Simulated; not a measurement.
# Al3Cu: a response run at many settings

The task, for Al3Cu: test how the response depends on the settings, sound and unsound.

Method: DFT LDA, scalar-relativistic, plane waves, PAW.

2 further runs of the same task are left out: 2 set aside as unsound or not needed.

**1. The starting structure**

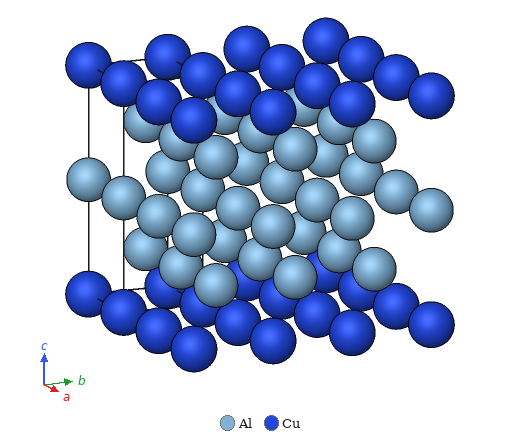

Start, viewed slightly off an axis; aluminium light blue, copper blue. 3×3×1 cells are drawn. Atoms on the faces are drawn again on the opposite ones.

As a file:

```
CELL_PARAMETERS angstrom
2.76108 0.00000 0.00000
0.00000 2.76108 0.00000
0.00000 0.00000 7.49811
ATOMIC_POSITIONS crystal
Al 0.00000 0.00000 0.50000
Al 0.50000 0.50000 0.22007
Al 0.50000 0.50000 0.77993
Cu 0.00000 0.00000 0.00000
```

It goes back to an entry of the Materials Project, which need not be the stable form.

This cell was relaxed beforehand with the same method: volume 14.29 Å³/atom, gap on the mesh none (metal).

**2. The reference run: elastic constants**

Contents of input.yaml:

```yaml
crystal:
  lattice:
    - [2.7610826076, 0.0, 0.0]
    - [0.0, 2.7610826076, 0.0]
    - [0.0, 0.0, 7.4981149741]
  atoms:
    - { symbol: Al, position: [0.0, 0.0, 0.5] }
    - { symbol: Al, position: [0.5, 0.5, 0.2200734768] }
    - { symbol: Al, position: [0.5, 0.5, 0.7799265232] }
    - { symbol: Cu, position: [0.0, 0.0, 0.0] }
basis:
  ecutwfc: 420
kpoints:
  mp_grid: { grid: [16, 16, 6] }
hamiltonian:
  xc: lda
scf:
  occupations: { method: fermi_dirac, width: 0.15 }
output:
  forces: true
  stress: true
  eigenvalues: true
elastic:
  mode: relaxed_ion
  stencil: two_point
```

Launch:

```sh
$ dft run input.yaml --threads 1 --pin off --max-ram 3072MiB --backend cpu --events-out ev --progress --plain --runs-dir out
```

The program printed:

```text
Warning: RAYON_NUM_THREADS=1 ignored (pool sized by the plan → 1); use --threads N
band count auto-derived: 19 (N_el = 28.0; filled up to band 14; 18 by the electrons, moments and atoms)
Engine: dft, aarch64-unknown-linux-gnu
Pseudopotentials: kind: paw
Pseudopotential: Al, paw, valence charge 3, recommended cutoff 420 eV (normal), Al.paw
Pseudopotential: Cu, paw, valence charge 19, recommended cutoff 420 eV (normal), Cu.paw
Functional definition: SPW92
  exchange = slater_x
  correlation = pw_c
Crystal: 4 atoms, lattice volume = 57.162 Å³
Basis set: ecut = 420 eV, 1133 PW (Γ)
Bands: 19, of which v1, the nominal top of the filled ones, is band 14 counted from 1 (13 counted from 0)
Symmetry: 16 space group operations
Space group: P4/mmm (ITA 123), of the structure as read, at distance tolerance 3.9e-5 Å
k-points: 180 of 1536
Non-local potential: Al, projectors of the file, l = 0: 2, l = 1: 2, l = 2: 1
Non-local potential: Cu, projectors of the file, l = 0: 3, l = 1: 2, l = 2: 3, l = 3: 1
PAW form: soft (Blöchl's): semilocal exchange-correlation on the pseudo side does not see the compensation charge
PAW frozen core: Al, regenerated for the run's functional, and the local potential with it (the file was generated under x = pbe(κ = 0.804, μ = 0.2195149727645171), c = pbe(β = 0.06672455060314922))
PAW frozen core: Cu, regenerated for the run's functional, and the local potential with it (the file was generated under x = pbe(κ = 0.804, μ = 0.2195149727645171), c = pbe(β = 0.06672455060314922))
PAW one-centre angular grid: Al, 110 points (default); XC on 64 Gauss nodes
PAW one-centre angular grid: Cu, 590 points (default); XC on 64 Gauss nodes
Initial density: superposition of atomic densities (neutral atoms: chi_scale 0, normalization atom), corrected by the library's trained network
Initial wavefunctions: pseudopotential atomic-orbital guess
Functional: x = slater, c = lda
SCF iter   1: F=—  HF=-8094.808495 eV  |F-HF|=—  |Δ(HF+E_count)|=         —  Δρ=8.58e-3  dr2=3.96e-2  ethr=1.77e-3  ⟨swp⟩=6.0  Hψ=18225  notcnv=0
preconditioner: auto → none  [metal: Δε(μ)=0.026 eV  Ē_g=8.011 eV  σ=0.150 eV  W_gap=0.04  n_scr=8 (ndim 8)  ℏωp=22.0 eV  f_vac=0.000  D(μ)=1.37/eV (n_scr^D=4)  sad-step TF]
SCF iter   2: F=—  HF=-8094.804620 eV  |F-HF|=—  |Δ(HF+E_count)|=   3.88e-3  Δρ=5.81e-3  dr2=4.64e-2  ethr=1.41e-4  ⟨swp⟩=2.1  Hψ=6762  notcnv=0
SCF iter   3: F=—  HF=-8094.799841 eV  |F-HF|=—  |Δ(HF+E_count)|=   4.78e-3  Δρ=2.08e-3  dr2=9.79e-3  ethr=1.41e-4  ⟨swp⟩=1.7  Hψ=3703  notcnv=0
SCF iter   4: F=—  HF=-8094.798118 eV  |F-HF|=—  |Δ(HF+E_count)|=   1.72e-3  Δρ=1.24e-3  dr2=6.27e-4  ethr=3.50e-5  ⟨swp⟩=1.9  Hψ=4640  notcnv=0
SCF iter   5: F=—  HF=-8094.797951 eV  |F-HF|=—  |Δ(HF+E_count)|=   1.67e-4  Δρ=1.46e-4  dr2=7.98e-6  ethr=2.24e-6  ⟨swp⟩=2.0  Hψ=5027  notcnv=0
SCF iter   6: F=—  HF=-8094.797949 eV  |F-HF|=—  |Δ(HF+E_count)|=   2.13e-6  Δρ=1.37e-5  dr2=4.53e-8  ethr=2.85e-8  ⟨swp⟩=1.2  Hψ=3540  notcnv=0
SCF iter   7: F=—  HF=-8094.797951 eV  |F-HF|=—  |Δ(HF+E_count)|=   1.77e-6  Δρ=3.60e-6  dr2=5.25e-9  ethr=1.62e-10  ⟨swp⟩=2.4  Hψ=5637  notcnv=0
SCF iter   8: F=—  HF=-8094.797951 eV  |F-HF|=—  |Δ(HF+E_count)|=  4.11e-10  Δρ=9.21e-7  dr2=5.47e-10  ethr=1.88e-11  ⟨swp⟩=2.3  Hψ=5056  notcnv=0
SCF iter   9: F=—  HF=-8094.797951 eV  |F-HF|=—  |Δ(HF+E_count)|=  1.76e-10  Δρ=6.72e-8  dr2=1.77e-12  ethr=1.96e-12  ⟨swp⟩=2.0  Hψ=5061  notcnv=0
SCF iter  10: F=-8094.797951 eV  HF=-8094.797951 eV  |F-HF|=7.28e-12  |Δ(HF+E_count)|=  9.09e-13  Δρ=7.95e-9  dr2=1.57e-14  ethr=1.00e-12  ⟨swp⟩=4.3  Hψ=11877  notcnv=0
the search or the solves at the SCF's close seem to have found levels that the self-consistency loop had missed (the run counts 1). By its estimate they hold under 1e-12 electrons; where the run keeps them, the occupations were computed again with them
SCF 1 converged in 10 iterations: F = -8094.797951 eV  dr2 = 1.57e-14
relax step   1: F+E_penalty+E_count = -8094.79795063 eV  Δ(F+E_penalty+E_count) = +0.000e0 eV  max|allowed force component| = 2.876e-4 eV/Å  Δτ_max = 0.0000 Å  (10 SCF iters, accepted)
[... from here on, the SCF cycles and remarks between the steps are left out ...]
relax step   2: F+E_penalty+E_count = -8094.79795064 eV  Δ(F+E_penalty+E_count) = -1.066e-8 eV  max|allowed force component| = 1.112e-4 eV/Å  Δτ_max = 0.0000 Å  (7 SCF iters, accepted)
relax step   3: F+E_penalty+E_count = -8094.79795064 eV  Δ(F+E_penalty+E_count) = -1.869e-9 eV  max|allowed force component| = 1.474e-8 eV/Å  Δτ_max = 0.0000 Å  (9 SCF iters, accepted)
relax step   1: F+E_penalty+E_count = -8094.79783930 eV  Δ(F+E_penalty+E_count) = +0.000e0 eV  max|allowed force component| = 5.259e-3 eV/Å  Δτ_max = 0.0000 Å  (10 SCF iters, accepted)
relax step   2: F+E_penalty+E_count = -8094.79784346 eV  Δ(F+E_penalty+E_count) = -4.160e-6 eV  max|allowed force component| = 3.318e-5 eV/Å  Δτ_max = 0.0008 Å  (7 SCF iters, accepted)
relax step   1: F+E_penalty+E_count = -8094.79784059 eV  Δ(F+E_penalty+E_count) = +0.000e0 eV  max|allowed force component| = 5.170e-3 eV/Å  Δτ_max = 0.0000 Å  (11 SCF iters, accepted)
relax step   2: F+E_penalty+E_count = -8094.79784466 eV  Δ(F+E_penalty+E_count) = -4.071e-6 eV  max|allowed force component| = 6.294e-5 eV/Å  Δτ_max = 0.0008 Å  (9 SCF iters, accepted)
relax step   3: F+E_penalty+E_count = -8094.79784466 eV  Δ(F+E_penalty+E_count) = -6.039e-10 eV  max|allowed force component| = 3.851e-8 eV/Å  Δτ_max = 0.0000 Å  (9 SCF iters, accepted)
relax step   1: F+E_penalty+E_count = -8094.79781284 eV  Δ(F+E_penalty+E_count) = +0.000e0 eV  max|allowed force component| = 4.651e-3 eV/Å  Δτ_max = 0.0000 Å  (10 SCF iters, accepted)
relax step   2: F+E_penalty+E_count = -8094.79781608 eV  Δ(F+E_penalty+E_count) = -3.243e-6 eV  max|allowed force component| = 4.327e-5 eV/Å  Δτ_max = 0.0007 Å  (7 SCF iters, accepted)
relax step   1: F+E_penalty+E_count = -8094.79780674 eV  Δ(F+E_penalty+E_count) = +0.000e0 eV  max|allowed force component| = 4.585e-3 eV/Å  Δτ_max = 0.0000 Å  (10 SCF iters, accepted)
relax step   2: F+E_penalty+E_count = -8094.79780995 eV  Δ(F+E_penalty+E_count) = -3.212e-6 eV  max|allowed force component| = 8.365e-5 eV/Å  Δτ_max = 0.0007 Å  (7 SCF iters, accepted)
relax step   3: F+E_penalty+E_count = -8094.79780995 eV  Δ(F+E_penalty+E_count) = -1.062e-9 eV  max|allowed force component| = 8.136e-8 eV/Å  Δτ_max = 0.0000 Å  (9 SCF iters, accepted)
relax step   1: F+E_penalty+E_count = -8094.79791090 eV  Δ(F+E_penalty+E_count) = +0.000e0 eV  max|allowed force component| = 4.341e-3 eV/Å  Δτ_max = 0.0000 Å  (10 SCF iters, accepted)
relax step   2: F+E_penalty+E_count = -8094.79791639 eV  Δ(F+E_penalty+E_count) = -5.491e-6 eV  max|allowed force component| = 1.744e-3 eV/Å  Δτ_max = 0.0009 Å  (7 SCF iters, accepted)
relax step   3: F+E_penalty+E_count = -8094.79791745 eV  Δ(F+E_penalty+E_count) = -1.057e-6 eV  max|allowed force component| = 2.574e-6 eV/Å  Δτ_max = 0.0006 Å  (7 SCF iters, accepted)
relax step   1: F+E_penalty+E_count = -8094.79791090 eV  Δ(F+E_penalty+E_count) = +0.000e0 eV  max|allowed force component| = 4.341e-3 eV/Å  Δτ_max = 0.0000 Å  (10 SCF iters, accepted)
relax step   2: F+E_penalty+E_count = -8094.79791745 eV  Δ(F+E_penalty+E_count) = -6.547e-6 eV  max|allowed force component| = 1.059e-4 eV/Å  Δτ_max = 0.0015 Å  (7 SCF iters, accepted)
relax step   3: F+E_penalty+E_count = -8094.79791745 eV  Δ(F+E_penalty+E_count) = -1.697e-9 eV  max|allowed force component| = 1.155e-7 eV/Å  Δτ_max = 0.0000 Å  (9 SCF iters, accepted)
relax step   1: F+E_penalty+E_count = -8094.79791558 eV  Δ(F+E_penalty+E_count) = +0.000e0 eV  max|allowed force component| = 9.173e-5 eV/Å  Δτ_max = 0.0000 Å  (9 SCF iters, accepted)
relax step   2: F+E_penalty+E_count = -8094.79791559 eV  Δ(F+E_penalty+E_count) = -1.277e-9 eV  max|allowed force component| = 1.256e-8 eV/Å  Δτ_max = 0.0000 Å  (9 SCF iters, accepted)
relax step   1: F+E_penalty+E_count = -8094.79791558 eV  Δ(F+E_penalty+E_count) = +0.000e0 eV  max|allowed force component| = 9.173e-5 eV/Å  Δτ_max = 0.0000 Å  (9 SCF iters, accepted)
relax step   2: F+E_penalty+E_count = -8094.79791558 eV  Δ(F+E_penalty+E_count) = -1.088e-9 eV  max|allowed force component| = 3.546e-5 eV/Å  Δτ_max = 0.0000 Å  (9 SCF iters, accepted)
iter 1 solved again at ethr=1.00e-12 eV; its pass at ethr=3.10e-3 eV (dr2=2.99e-15 eV) is discarded
SCF iter   1: F=—  HF=-8094.797916 eV  |F-HF|=—  |Δ(HF+E_count)|=         —  Δρ=3.96e-11  dr2=7.95e-19  ethr=1.00e-12  ⟨swp⟩=1.7  Hψ=26121  notcnv=0
iter 2 did not close the SCF: its close was put off for the readings that it lacked (scf_convergence_deferred on its scf_iter line)
SCF iter   2: F=-8094.797916 eV  HF=-8094.797916 eV  |F-HF|=0.00e0  |Δ(HF+E_count)|=    0.00e0  Δρ=2.78e-11  dr2=4.24e-19  ethr=3.57e-16 (applied; sched 1.00e-12)  ⟨swp⟩=2.1  Hψ=9066  notcnv=0
iter 3 did not close the SCF: its close was put off for the readings that it lacked (scf_convergence_deferred on its scf_iter line)
SCF iter   3: F=-8094.797916 eV  HF=-8094.797916 eV  |F-HF|=1.82e-12  |Δ(HF+E_count)|=    0.00e0  Δρ=1.44e-11  dr2=1.14e-19  ethr=3.57e-16 (applied; sched 1.00e-12)  ⟨swp⟩=1.0  Hψ=5548  notcnv=0
iter 4 did not close the SCF: its close was put off for the readings that it lacked (scf_convergence_deferred on its scf_iter line)
SCF iter   4: F=-8094.797916 eV  HF=-8094.797916 eV  |F-HF|=1.82e-12  |Δ(HF+E_count)|=    0.00e0  Δρ=1.03e-11  dr2=5.43e-20  ethr=3.57e-16 (applied; sched 1.00e-12)  ⟨swp⟩=1.0  Hψ=5548  notcnv=0
iter 5 did not close the SCF: its close was put off for the readings that it lacked (scf_convergence_deferred on its scf_iter line)
SCF iter   5: F=-8094.797916 eV  HF=-8094.797916 eV  |F-HF|=3.64e-12  |Δ(HF+E_count)|=  1.82e-12  Δρ=3.41e-12  dr2=9.70e-21  ethr=3.57e-16 (applied; sched 1.00e-12)  ⟨swp⟩=1.0  Hψ=5548  notcnv=0
SCF iter   6: F=-8094.797916 eV  HF=-8094.797916 eV  |F-HF|=1.82e-12  |Δ(HF+E_count)|=  1.82e-12  Δρ=7.98e-13  dr2=2.58e-22  ethr=1.00e-12  ⟨swp⟩=1.0  Hψ=12264  notcnv=0
SCF 32 converged in 6 iterations: F = -8094.797916 eV  dr2 = 2.58e-22
SCF converged after 11 iterations
Free energy (F): -8094.797951 eV
Harris-Foulkes:  -8094.797951 eV  (|F-HF|=9.09e-13)
Internal energy: -8094.697164 eV  (E = F + TS)
E sigma→0 (E₀):  -8094.747557 eV
Entropy (-TS):   -0.100787 eV (-25.197 meV/atom)
Fermi energy:    10.393771 eV
--- Per-component energies (eV) ---
  E_band       = -447.413154
  E_kinetic    = 372.960625
  E_local      = -7523.098096  (includes V_loc(G=0)·N_el)
  E_nonlocal   = 423.646731
  E_hartree    = 3472.316963
  E_xc         = -209.587626
  E_vxc        = -206.663985  (∫ρ·V_xc dr)
  E_paw        = -2920.332794  (= ΣΔE_a)
  E_vpaw       = -458.892558  (= ΣTr[D̂ρ^β])
  E_aug_tail   = 0.000201  (compensation charges beyond the density's cutoff)
  E_ewald      = -1711.219979
  E_core_change = 0.616810  (= ΣΔE_core)
  E_smearing   = -0.100787  (= −TS)
  E_closure    = 0.000000  (closes the sum)
  Σ components = -8094.797951   (vs F -8094.797951, Δ=0.00e0)
--- Forces (eV/Å), atoms counted from 1 ---
  atom   1  Al    -0.00000000     0.00000000     0.00000000
  atom   2  Al     0.00000000     0.00000000     0.00000001
  atom   3  Al     0.00000000     0.00000000    -0.00000001
  atom   4  Cu    -0.00000000     0.00000000     0.00000000
  max |Σ_I F_I| component: 4.34e-19 eV/Å
--- Stress (GPa, compression-positive) ---
        0.003426       0.000000       0.000000
        0.000000       0.003426       0.000000
        0.000000       0.000000      -0.004012
  P = ⅓ Tr σ = 0.0009 GPa (0.009 kbar)
--- Band table (eV; the first three rows and the last of 180) ---
  k-point 0: bands = ["-102.5625", "-60.4156", "-60.3341", "-60.3341", "-0.9964", "1.4998", "1.7315", "5.6674", "5.7875", "6.5904", "6.5904", "7.0009", "8.6308", "10.9726", "16.7865", "17.0318", "17.0318", "18.3187", "19.4632"]
  k-point 1: bands = ["-102.5625", "-60.4156", "-60.3341", "-60.3341", "-0.9226", "0.8245", "2.5266", "5.6674", "5.7186", "6.5904", "6.5904", "7.0009", "7.9627", "11.8292", "16.7831", "17.1020", "17.1020", "18.2986", "18.7523"]
  k-point 2: bands = ["-102.5625", "-60.4156", "-60.3341", "-60.3341", "-0.7017", "0.1782", "3.5144", "5.3910", "5.6675", "6.5903", "6.5903", "7.0009", "7.0844", "13.3818", "16.7763", "17.3118", "17.3118", "17.4954", "18.1406"]
  k-point 179: bands = ["-102.5595", "-60.4118", "-60.3551", "-60.3551", "4.7682", "5.5067", "5.5067", "6.3737", "7.4091", "8.4542", "8.4542", "8.7559", "8.7559", "9.8399", "9.8937", "10.9790", "12.0318", "13.6865", "13.6865"]
--- Elastic constants: 4 strain directions × 2 members + reference (group order 16) ---
  dense FFT box of the reference and of every strained cell: 20×20×54
  strains applied: 11, 33, 23, 12; error gains: componentwise 1.00 (the most a stress slope's error grows in a printed constant), spectral 1.41 (1 for all six strains in a standard setting)
  reference relaxed by the batch: 3 steps; max|allowed force component| 2.88e-4 eV/Å at the deck's positions, 1.47e-8 at the last accepted step, 1.46e-8 by the solve of record
  largest displacement 4.4e-5 Å; the constants are those of the deck's cell at these positions:
  atoms:
    - { symbol: Al, position: [1.0643418885645506e-37, 1.000481375250639e-37, 0.49999999999999994] }
    - { symbol: Al, position: [0.49999999999999994, 0.49999999999999994, 0.2200792824979441] }
    - { symbol: Al, position: [0.49999999999999994, 0.49999999999999994, 0.7799207175020559] }
    - { symbol: Cu, position: [-1.8306680483310272e-37, -3.6187624211198597e-38, 0.0] }
  C = ∂σ_k/∂η_j (tension-positive GPa; Voigt order 11 22 33 23 13 12):
       148.339    101.367     60.910      0.000      0.000     -0.000
       101.367    148.339     60.910      0.000      0.000     -0.000
        60.911     60.911    185.226      0.000      0.000     -0.000
         0.000      0.000      0.000     45.139      0.000      0.000
         0.000      0.000      0.000      0.000     45.139      0.000
        -0.000     -0.000      0.000      0.000      0.000     45.868
  reference stress σ⁰ (GPa):     -0.003     -0.003      0.004     -0.000     -0.000     -0.000
  C* (energy form; C + prestress term) asymmetry max|C*_kj − C*_jk| = 8.509e-3 GPa — a small one proves nothing (zero by symmetry where the batch's group is 432, −43m or m−3m); a large one is finite-difference/SCF noise where every solve meets its electron count
  moduli (Voigt/Reuss/Hill, GPa): K = 103.14/103.14/103.14   G = 44.48/40.12/42.30   E = 111.63   ν = 0.320
  mechanically stable: yes (min eigenvalue of sym C = 45.14 GPa)
  the stresses are not corrected for the forces that the relaxations left standing (`elastic.f_tol`)
  strain η (Voigt 11):  stress-route row diagonal C_11 = 148.34 GPa, energy-path curvature d²(F+E_count+ΔE)/dδ²/Ω₀ = 148.13 GPa
         δ    σ_11 (GPa)             F (eV)   n_scf  n_hpsi   n_pw
    -2.000e-3      -0.3031       -8094.7978435       6   77327   1146   relax 2 steps, max|allowed force component| 3.32e-5 eV/Å
     2.000e-3       0.2903       -8094.7978447       6   77147   1146   relax 3 steps, max|allowed force component| 3.85e-8 eV/Å
  strain η (Voigt 33):  stress-route row diagonal C_33 = 185.23 GPa, energy-path curvature d²(F+E_count+ΔE)/dδ²/Ω₀ = 185.28 GPa
         δ    σ_33 (GPa)             F (eV)   n_scf  n_hpsi   n_pw
    -2.000e-3      -0.3674       -8094.7978161       6   42936   1146   relax 2 steps, max|allowed force component| 4.33e-5 eV/Å
     2.000e-3       0.3735       -8094.7978099       6   42899   1147   relax 3 steps, max|allowed force component| 8.14e-8 eV/Å
  strain η (Voigt 23):  stress-route row diagonal C_44 = 45.14 GPa, energy-path curvature d²(F+E_count+ΔE)/dδ²/Ω₀ = 45.13 GPa
         δ    σ_23 (GPa)             F (eV)   n_scf  n_hpsi   n_pw
    -2.000e-3      -0.0903       -8094.7979175       6  107154   1146   relax 3 steps, max|allowed force component| 2.57e-6 eV/Å
     2.000e-3       0.0903       -8094.7979175       6  107210   1146   relax 3 steps, max|allowed force component| 1.15e-7 eV/Å
  strain η (Voigt 12):  stress-route row diagonal C_66 = 45.87 GPa, energy-path curvature d²(F+E_count+ΔE)/dδ²/Ω₀ = 45.74 GPa
         δ    σ_12 (GPa)             F (eV)   n_scf  n_hpsi   n_pw
    -2.000e-3      -0.0917       -8094.7979156       6   69527   1146   relax 2 steps, max|allowed force component| 1.26e-8 eV/Å
     2.000e-3       0.0917       -8094.7979156       6   69597   1146   relax 2 steps, max|allowed force component| 3.55e-5 eV/Å
```

Run time: 9 min. Hardware: 1 thread of Arm Neoverse V1, shared host; peak memory 0.69 GiB.

Derived from the tensor and the density, 4.197 g/cm³, with v_l = √((B+4G/3)/ρ), v_t = √(G/ρ), v_m = [(2/v_t³+1/v_l³)/3]^(−1/3) and Θ = (ħ/k_B)·v_m·(6π²n/V)^(1/3):

| quantity | value |
| --- | --- |
| bulk modulus B | 103.1 GPa |
| shear modulus G | 42.3 GPa |
| B/G | 2.44 |
| universal anisotropy index | 0.54 |
| sound speeds v_l, v_t | 6165, 3174 m/s |
| Debye temperature Θ | 436 K |

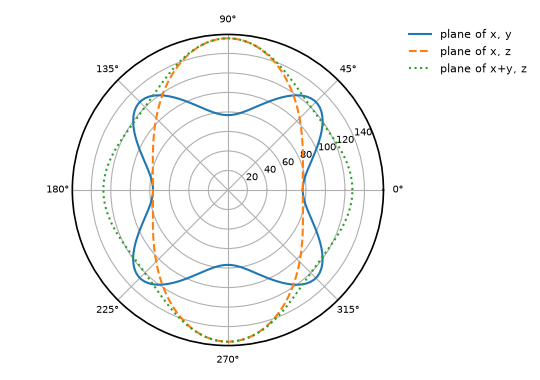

Young's modulus (GPa, as the radius) by direction in planes through the Cartesian axes; the angle runs from the first direction named to the second, and planes that repeat another are left out.

**3. Trial: k mesh 5×5×2**

Edit input.yaml of step 2 so:

```diff
@@ -13,3 +13,3 @@
 kpoints:
-  mp_grid: { grid: [16, 16, 6] }
+  mp_grid: { grid: [5, 5, 2] }
 hamiltonian:
```

Launch:

```sh
$ dft run input.yaml --threads 1 --pin off --max-ram 3072MiB --backend cpu --events-out ev --progress --plain --runs-dir out
```

The program printed, shortened:

```text
Warning: RAYON_NUM_THREADS=1 ignored (pool sized by the plan → 1); use --threads N
band count auto-derived: 19 (N_el = 28.0; filled up to band 14; 18 by the electrons, moments and atoms)
[...]
[... 4 set-up lines as earlier in the session ...]
[...]
Crystal: 4 atoms, lattice volume = 57.162 Å³
Basis set: ecut = 420 eV, 1133 PW (Γ)
Bands: 19, of which v1, the nominal top of the filled ones, is band 14 counted from 1 (13 counted from 0)
[... 2 set-up lines as earlier in the session ...]
k-points: 12 of 50
[...]
SCF iter   1: F=—  HF=-8094.943627 eV  |F-HF|=—  |Δ(HF+E_count)|=         —  Δρ=7.06e-3  dr2=6.91e-2  ethr=1.77e-3  ⟨swp⟩=6.4  Hψ=1239  notcnv=0
[...]
     2.000e-3      -0.1902       -8094.9304976       6    2839   1146   relax 3 steps, max|allowed force component| 1.22e-7 eV/Å
  strain η (Voigt 23):  stress-route row diagonal C_44 = 112.44 GPa, energy-path curvature d²(F+E_count+ΔE)/dδ²/Ω₀ = 112.54 GPa
         δ    σ_23 (GPa)             F (eV)   n_scf  n_hpsi   n_pw
    -2.000e-3      -0.2249       -8094.9301416       6    4308   1146   relax 3 steps, max|allowed force component| 1.83e-6 eV/Å
     2.000e-3       0.2249       -8094.9301416       6    4272   1146   relax 3 steps, max|allowed force component| 1.15e-7 eV/Å
  strain η (Voigt 12):  stress-route row diagonal C_66 = 18.03 GPa, energy-path curvature d²(F+E_count+ΔE)/dδ²/Ω₀ = 18.20 GPa
         δ    σ_12 (GPa)             F (eV)   n_scf  n_hpsi   n_pw
    -2.000e-3      -0.0361       -8094.9302074       6    4283   1146   relax 1 steps, max|allowed force component| 4.24e-5 eV/Å
     2.000e-3       0.0361       -8094.9302074       6    4253   1146   relax 1 steps, max|allowed force component| 4.24e-5 eV/Å
```

Wall time 34 s (1 thread of Arm Neoverse V1, shared host); peak memory 0.31 GiB.

(Part 1 of 2 ends here.)
